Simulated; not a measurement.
# MnBr₂: which moments are parallel?

MnBr₂ (space group P3̄m1, No. 164). Collinear spins, PBEsol+U. Red arrows stand for moments up, blue ones for moments down; the arrows' direction in space is only a way to draw them. Other atoms are drawn small. Thin lines mark a cell that repeats in the calculation.

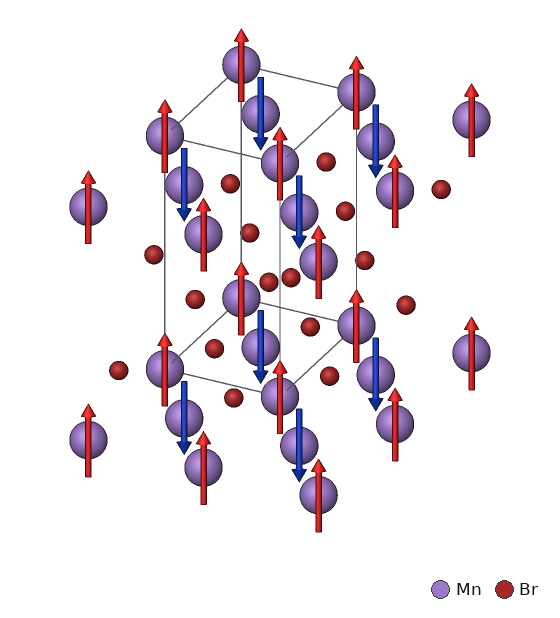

The Mn atoms carry 4.54 μB each, as the program attributes them to the atoms. Counted once each, as many moments point up as down, so the order is antiferromagnetic; the picture shows some atoms more than once. Seen from any one Mn atom, of the 6 Mn at 3.82 Å, 2 are parallel and 4 antiparallel; both Mn at 6.19 Å are antiparallel; of the 6 Mn at 6.62 Å, 2 are parallel and 4 antiparallel. Whether this order is the lowest in energy takes runs of other orders to tell.

Run time: 15 s on 4 threads of Arm Neoverse V2, shared host (SCF, PBEsol+U, spin-polarised, MnBr2, 6 atoms, k-mesh 10×5×10, cutoff 420 eV).
